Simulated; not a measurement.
# The substitutional impurity Mo_Si in Si3N4 (P6_3/m) at charge −1, part 2 of 2

Aim: the structure, spin and electronic states of Mo_Si in Si3N4 (P6_3/m) with charge −1. The model is a cell of 126 host atoms with 1 Si taken out and 1 Mo put in.

Plane-wave PAW DFT, PBEsol; relaxation and single points of a defect supercell at fixed charge in a uniform background.

So far: Starting point; Relaxing the atoms, PBEsol.

### 2. Relaxing the atoms, PBEsol (continued)

Level of this step: plane-wave PAW DFT, PBEsol; relaxation of all atoms of a defect supercell at fixed charge in a uniform background; PAW set soft_1.

Step by step:

```csv
step,energy less that of the first step (eV),largest force component (eV/Å)
1,0.0000,10.3088
2,-6.8464,3.8442
3,-9.2164,1.9549
4,-9.1966,2.3955
5,-9.4193,0.4576
6,-9.4231,0.2932
7,-9.4471,0.0769
8,-9.4484,0.0459
9,-9.4486,0.0136
```

Relaxation step 4 was tried and not accepted.

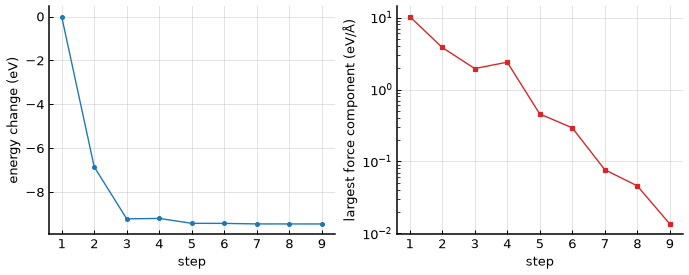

Energy and largest force along the relaxation.

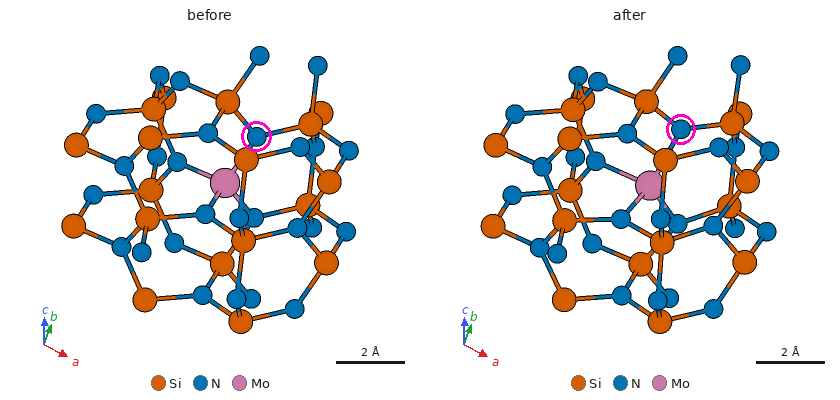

Before and after: the atoms that start within 5 Å of the centre. N113, which moves most, is ringed if it is among them.

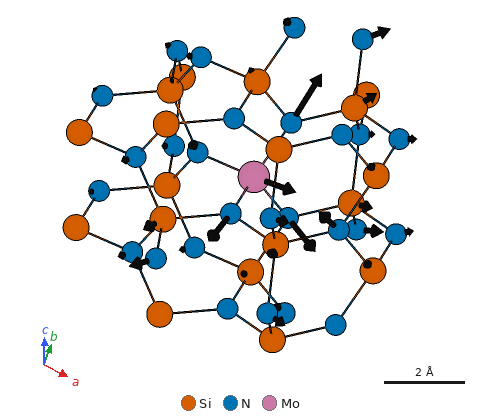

Displacements in the relaxation from the typed sites near the centre, exaggerated, the mean shift taken out; the longest in the cell stands for 0.30 Å.

The atoms that moved most (Å, from the sites as typed, ahead of the random displacement, the mean shift of all atoms taken out):

```csv
atom,dx,dy,dz,length
N113,-0.022,0.158,0.252,0.298
N71,-0.027,0.157,-0.250,0.297
N62,0.199,-0.177,0.002,0.267
Mo44,0.159,0.137,0.001,0.210
N83,-0.157,-0.042,0.000,0.163
N76,0.026,-0.127,0.000,0.129
N35,0.003,0.120,-0.033,0.124
N119,0.003,0.119,0.032,0.124
```

The largest force component ends at 0.0136 eV/Å, within the tolerance of 0.02 eV/Å. The energy fell by 9.45 eV, counted from the randomly displaced start.

Neighbours of Mo44 at the end:

```csv
atom,distance (Å)
N62,1.969
N113,1.976
N71,1.976
N67,2.009
N83,2.731
Si86,2.940
Si2,2.941
Si56,2.943
```

### 3. Levels and charges at this geometry

The relaxed structure is kept and the sampling changed to a 2×2×2 shifted mesh. This run also reports how far each state near the gap is spread, and the spin density at the nuclei.

The sampling is now a 2×2×2 shifted mesh.

File qm1_M3.point/input.yaml:

```yaml
crystal:
  checkpoint: "../qm1_M3.relax.run"
  host: checkpoint
total_charge: -1
basis:
  ecutwfc: 420
  xc_grid: 2
hamiltonian:
  xc: pbesol
  pseudopotentials: { kind: paw, paw: { folder: soft_1 }, xc_functional: pbe }
kpoints:
  mp_grid: { grid: [2, 2, 2], shift: [0.5, 0.5, 0.5] }
magnetization:
  spin_polarized: true
  initial_magnetization: 3
  spin_locking: { lock_magnetization: hard }
scf:
  occupations: { method: fermi_dirac, width: 0.01 }
  max_iter: 80
output:
  forces: true
  eigenvalues: true
  charged_corrections:
    epsilon: [4.29, 4.29, 4.37]
    static_epsilon: [8.29, 8.29, 8.25]
    defect_position: [0.352834, 0.473222, 0.583333]
  eigenstates: { localisation: true }
  populations: true
  efg: {}
  band_densities: [{ bands: [v1, v1] }, { bands: [c1, c1] }]
  write_density: true
  write_potential: true
  volumetric_format: npy
checkpoint:
  read: "../qm1_M3.relax.run"
  write: "../qm1_M3.point.run"
  compress: false
  write_wavefunctions: false
  write_every: 100000
```

Started as:

```
$ dft run input.yaml --threads 4 --pin off --max-ram 15073MiB --backend cpu --events-out ev --progress --plain --runs-dir out
```

Numbers of over 12 decimals in the logs are rounded to 6 here.

The program printed:

```text
[...]
crystal.checkpoint: the structure is that of <dir>, a `relax` run, at its step 9: its result, under pbesol at a charge of -1 e; 126 atoms read, 1 with a starting moment; crystal.structure_sha256 for this input is
Mo: output.efg is read without spin–orbit coupling, which moves field gradients at and beside such atoms by some per cent and up to a factor of two; PAW files take it under magnetization.noncollinear and magnetization.spin_orbit
[...]
Crystal: 126 atoms, lattice volume = 1318.628 Å³
Basis set: ecut = 420 eV, 25805 PW (Γ), exchange–correlation on 180×180×120 points (8 copies of the dense FFT grid, shifted against one another)
Bands: 421, of which v1, the nominal top of the filled ones, is band 294 counted from 1 (293 counted from 0)
Symmetry: 1 space group operations
[...]
k-points: 4 of 8 (time reversal used)
[...]
Stability of the state it starts from, as read at its close in the collinear treatment: not read negative (Ritz values of 1 − χ₀K, real part plus size of imaginary part, from 1.0 to 1.2, by its mixing steps under no symmetry); [...]
Starting moments: Σ|m| = 3 μB on 1 of 126 sites; this step starts from the density that it was given
[...]
iter 1 solved again at ethr=1.28e-7 eV; its pass at ethr=3.10e-3 eV (dr2=7.52e-4 eV) is discarded
[...]
SCF iter   5: F=-65224.253891 eV  HF=-65224.253891 eV  |F-HF|=1.29e-8  |Δ(HF+E_count)|=   3.05e-8  Δρ=6.69e-7 (↑6.69e-7 ↓6.31e-7)  dr2=2.61e-8  dr2_m=5.86e-10  M=3.000 μB ∫|m|=3.109 μB  ethr=1.70e-11  ⟨swp⟩=15.9  Hψ=20421  notcnv=0
SCF 1 converged in 5 iterations: F = -65224.253891 eV  dr2 = 2.61e-8
[...]
SCF converged after 5 iterations
Magnetization: 3.0000 μB (295.0000 up, 292.0000 down)
Absolute magnetization: 3.1112 μB (∫|ρ↑−ρ↓|, with the PAW one-centre terms)
[...]
Per-site moments (μB) at R_I (Å): [(0.000103527, 0.712023), (0.010602, 0.684602), (6.35107558325282e-5, 0.710678), [... 123 left out ...]
Free energy (F): -65224.253891 eV
[...]
Internal energy: -65224.253891 eV  (E = F + TS)
E sigma→0 (E₀):  -65224.253891 eV
Fermi energy:    11.446832 (↑ 11.649520, ↓ 9.811460) eV
[...]
--- Forces (eV/Å), atoms counted from 1 ---
  atom   1  Si     0.00035624    -0.00119066     0.00136571
  atom   2  Si    -0.00058461     0.00505654     0.01178802
  [... 41 atoms left out ...]
  atom  44  Mo     0.00993541    -0.00698070    -0.00532864
  [... 4 atoms left out ...]
  atom  49  Si    -0.00097120    -0.00190893     0.00711879
  [... 12 atoms left out ...]
  atom  62  N     -0.01127144     0.00594867    -0.00113939
  [... 4 atoms left out ...]
  atom  67  N      0.00467280     0.00217389    -0.00294833
  [... 3 atoms left out ...]
  atom  71  N     -0.00244656    -0.00994754    -0.00871653
  [... 11 atoms left out ...]
  atom  83  N     -0.00034335    -0.00691964     0.00441173
  [... 2 atoms left out ...]
  atom  86  Si    -0.00014061    -0.00205890    -0.00733228
  [... 4 atoms left out ...]
  atom  91  Si     0.00019877    -0.00293737    -0.00239411
  [... 21 atoms left out ...]
  atom 113  N     -0.00671095    -0.00646189     0.00407806
  [... 13 atoms left out ...]
  max |Σ_I F_I| component: 4.11e-5 eV/Å
--- PAW observables at the nuclei: V_zz in 10²¹ V/m², potentials from the cell's mean, atoms counted from 1 ---
  [... 2 lines on atoms farther from the defect left out ...]
  atom   2  Si V_zz =    -1.794047   η = 0.9817   by run symmetry: allowed
            electrostatic potential = -1360.638661 V   contact ρ = 12820.303407 e/Å³   contact ρ_s (e/Å³): all electrons +0.257556, valence +0.275891
  [... 82 lines on atoms farther from the defect left out ...]
  atom  44  Mo V_zz =   -20.920524   η = 0.5539   by run symmetry: allowed
[...]
atom  49  Si V_zz =    -1.939447   η = 0.6892   by run symmetry: allowed
[...]
atom  62  N  V_zz =    -3.291774   η = 0.4829   by run symmetry: allowed
[...]
atom  67  N  V_zz =    -2.941495   η = 0.3789   by run symmetry: allowed
[...]
atom  71  N  V_zz =    +2.655683   η = 0.3868   by run symmetry: allowed
[...]
atom  83  N  V_zz =    -3.490674   η = 0.0007   by run symmetry: allowed
[...]
atom  86  Si V_zz =    -1.799964   η = 0.9751   by run symmetry: allowed
[...]
atom  91  Si V_zz =    -1.942572   η = 0.6882   by run symmetry: allowed
[...]
atom 113  N  V_zz =    +2.652973   η = 0.3890   by run symmetry: allowed
[...]
F Makov-Payne    = n/a  (the rows are of the electrons' constant alone; dft place-levels tells what screens the charge)
[...]
--- Band table (eV; the first three rows and the last of 8) ---
[...]
[... further k-points left out ...]
--- Löwdin populations: 126 sites ---
  site symbol       q [e]    m [muB]
     0     Si      2.6486     0.0004
     1     Si      2.6965     0.0686
  [... 41 atoms left out ...]
    43     Mo     13.0563     2.1342
  [... 4 atoms left out ...]
    48     Si      2.6618     0.0171
  [... 12 atoms left out ...]
    61      N      5.8348     0.0351
  [... 4 atoms left out ...]
    66      N      5.8308     0.0317
  [... 3 atoms left out ...]
    70      N      5.8712     0.0982
  [... 11 atoms left out ...]
    82      N      5.8822    -0.0078
  [... 2 atoms left out ...]
    85     Si      2.6967     0.0689
  [... 4 atoms left out ...]
    90     Si      2.6618     0.0169
  [... 21 atoms left out ...]
   112      N      5.8709     0.0980
  [... 13 atoms left out ...]
  spilling = 0.013990 (of n_electrons = 587.000000)
--- Band densities, each state counted as filled ---
  window                                       electrons  max residual (eV)  cut levels
  bands: [v1, v1]                    1.000000 + 1.000000             2.3e-4           0
  bands: [c1, c1]                    1.000000 + 1.000000             2.3e-4           0
```

Elapsed: 8.5 min, on 4 threads of Intel Xeon Platinum 8259CL at 2.50GHz (Skylake/Cascade Lake), shared host; peak memory 10 GiB.

The column dr2 measures how far the density is from self-consistency, as an energy; F and HF (Harris–Foulkes) agree once it is small.

Under PBEsol at a 2×2×2 shifted mesh the largest force component on this structure is 0.01 eV/Å.

States next to the filling edge at the first k-point, on the run's own zero (eigenstates.tsv). The participation number counts the atoms that a state is spread over, of 126; bands count from 0.

```csv
spin,band,energy (eV),occupation,participation,largest share on,share
down,286,7.742,1.00,37.4,N66,0.08
down,287,7.806,1.00,57.4,N23,0.04
down,288,7.870,1.00,30.5,N64,0.09
down,289,7.929,1.00,43.6,N20,0.06
down,290,8.009,1.00,48.9,N62,0.07
down,291,8.084,1.00,15.8,N62,0.15
down,292,11.473,0.00,3.0,Mo44,0.57
down,293,11.822,0.00,3.2,Mo44,0.54
down,294,12.340,0.00,7.4,Mo44,0.34
down,295,12.518,0.00,5.2,Mo44,0.42
down,296,12.696,0.00,21.3,Mo44,0.19
up,289,7.904,1.00,38.3,N20,0.08
up,290,7.975,1.00,56.7,N62,0.05
up,291,8.031,1.00,31.3,N20,0.10
up,292,10.082,1.00,2.7,Mo44,0.59
up,293,10.515,1.00,3.1,Mo44,0.55
up,294,11.421,1.00,5.1,Mo44,0.41
up,295,11.883,0.00,4.4,Mo44,0.46
up,296,12.333,0.00,6.1,Mo44,0.38
up,297,12.775,0.00,95.5,Si3,0.02
up,298,12.876,0.00,105.9,Si53,0.02
up,299,12.936,0.00,88.1,Si58,0.03
```

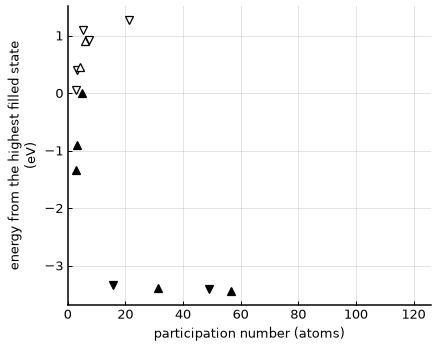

States next to the filling edge at the first k-point: energy against spread. Filled marks are occupied, open marks empty; triangles up and down are the spins.

Under PBEsol at the first k-point of a 2×2×2 shifted mesh, the highest filled state is spin up, spread over 5 of 126 atoms, and the lowest empty one, 0.05 eV above it, is spin down, spread over 3 of 126 atoms.

Löwdin populations of the atoms near the centre, and their excess over far atoms of the same element, which can also hold differences between inequivalent host sites (the log counts sites from 0):

```csv
atom,distance from the centre (Å),electrons,excess
Mo44,0.21,13.056,-
N67,1.80,5.831,-0.078
N62,2.00,5.835,-0.074
N71,2.03,5.871,-0.038
N113,2.04,5.871,-0.038
Si2,2.93,2.696,0.048
N83,2.93,5.882,-0.027
Si86,2.94,2.697,0.048
```

The largest moments in the atoms' spheres: Mo44 1.13, N113 0.05, N71 0.05, N62 0.02, N67 0.02, N29 0.02 μB.

Isotropic hyperfine couplings from the contact spin densities (Fermi contact term with core polarisation, no dipolar part), the largest:

```csv
atom,isotope,distance from the centre (Å),contact spin density (e/Å³),A (MHz)
Mo44,95Mo,0.21,-3.32,47.9
Si49,29Si,3.06,0.454,-19.9
Si91,29Si,3.07,0.453,-19.9
Si89,29Si,3.16,0.348,-15.3
Si47,29Si,3.15,0.345,-15.1
Si56,29Si,3.08,0.281,-12.4
Si86,29Si,2.94,0.259,-11.4
Si2,29Si,2.93,0.258,-11.3
Si52,29Si,3.10,0.205,-9.0
Si7,29Si,5.13,0.161,-7.1
```

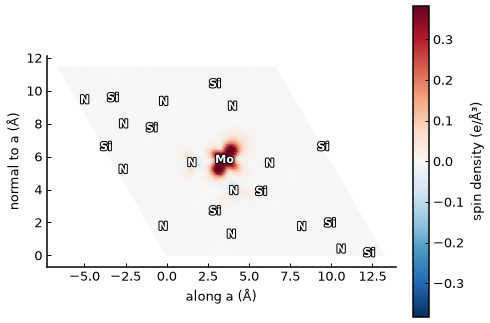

Spin density in the ab plane at fractional z = 0.583, through the centre, with atoms of Si and Mo and N within 0.45 Å of it.

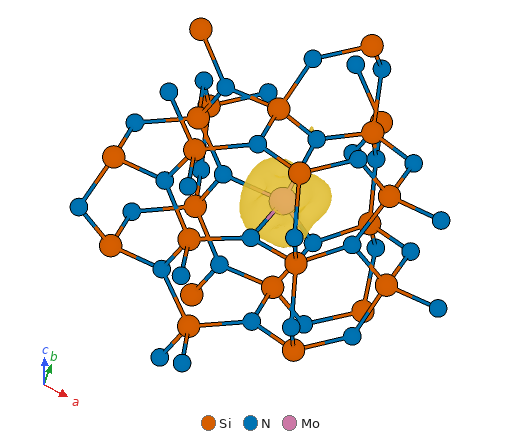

Surface of spin density = 0.12 e/Å³, which holds about 50 % of the integral of its size. Atoms within 5.5 Å of the centre are drawn.

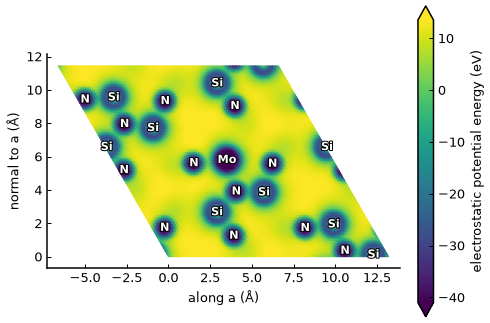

Electrostatic potential energy in the ab plane at fractional z = 0.583, through the centre, with atoms of Si and Mo and N within 0.45 Å of it. With pseudopotentials it is smooth inside the atoms' cores, unlike the true potential.

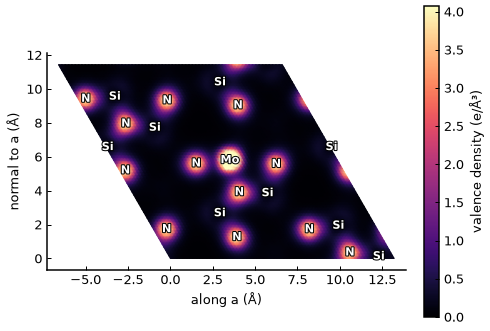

Valence density in the ab plane at fractional z = 0.583, through the centre, with atoms of Si and Mo and N within 0.45 Å of it. It is the smooth field of the valence electrons, not physical close to the nuclei.

From the caveats of place-levels on the PBEsol run of this state at a 2×2×2 shifted mesh, each cut to its opening words:

- charge −1 (3 μB): it parts from the run at its places by a charge that spreads by about 1.9 Å along one vector (1.5 Å or more is wide), by its potential at epsilon [4.29, 4.29, [...]
- charge −1 (3 μB): flagged: stability check not made

### 4. Outcome

| Property | Result |
| --- | --- |
| charge | −1 |
| total moment | 3.00 μB, locked in the input |
| energy over the lowest state of this charge, uncorrected | 0.55 eV |
| energy gained in the first finished relaxation of this state as set up | 9.45 eV, from the randomly displaced start |
| largest displacement from the ideal sites | 0.30 Å |
| neighbours of Mo44 | N 1.97, N 1.98, N 1.98, N 2.01, N 2.73, Si 2.94, Si 2.94, Si 2.94 Å |
| correction by place-levels, image charge and alignment (PBEsol) | 0.02 eV |
| move of Mo44 off its site | 0.21 Å |
| highest filled state at the first k-point | spin up, spread over 5 of 126 atoms |
| lowest empty state at the first k-point | 0.05 eV above it, spin down, spread over 3 of 126 atoms |
| largest contact hyperfine coupling | 48 MHz (95Mo, Mo44) |

What this shows: At charge −1 the cell relaxes by 9.45 eV from its start (a figure that depends in part on that start) in its first finished relaxation; after the last one (PBEsol) atoms stand up to 0.30 Å from the ideal sites; at the first k-point the highest filled state is spread over 5 of 126 atoms and the lowest empty one lies 0.05 eV above it. place-levels (PBEsol) holds charge −1 at 1 μB (lowest) and 3 μB (0.53 eV over the lowest), and puts (0/−1) at 2.79 eV above the valence top, with a gap of 4.19 eV. Another run of this charge, with another spin or start, lies 0.55 eV lower under PBEsol at a 2×2×2 shifted mesh, so this is not the ground state. The energy fell by 9.449 eV from the randomly displaced start; against the sites as typed, N113 ends farthest off, by 0.30 Å, once the mean shift is taken out. Limits: the images are only 8.7 Å apart; PBEsol makes the gap too small and tends to spread out bound carriers.

[Logs are printed without paths, hosts, clocks, repeated set-up lines and the standing remarks that a program may print on its own settings, such as how far it seeks lower states.]

[Hosts, paths, dates, database ids (printed as entryN), source tags and the programs' standing remarks are cut or masked in the printed files.]

[A defect's name tells the site on which it was built; relaxed atoms can leave that site.]

[For some hosts the program warned that the k-mesh of the response run may be too coarse for force constants and the static dielectric constant; such warnings are not shown here.]
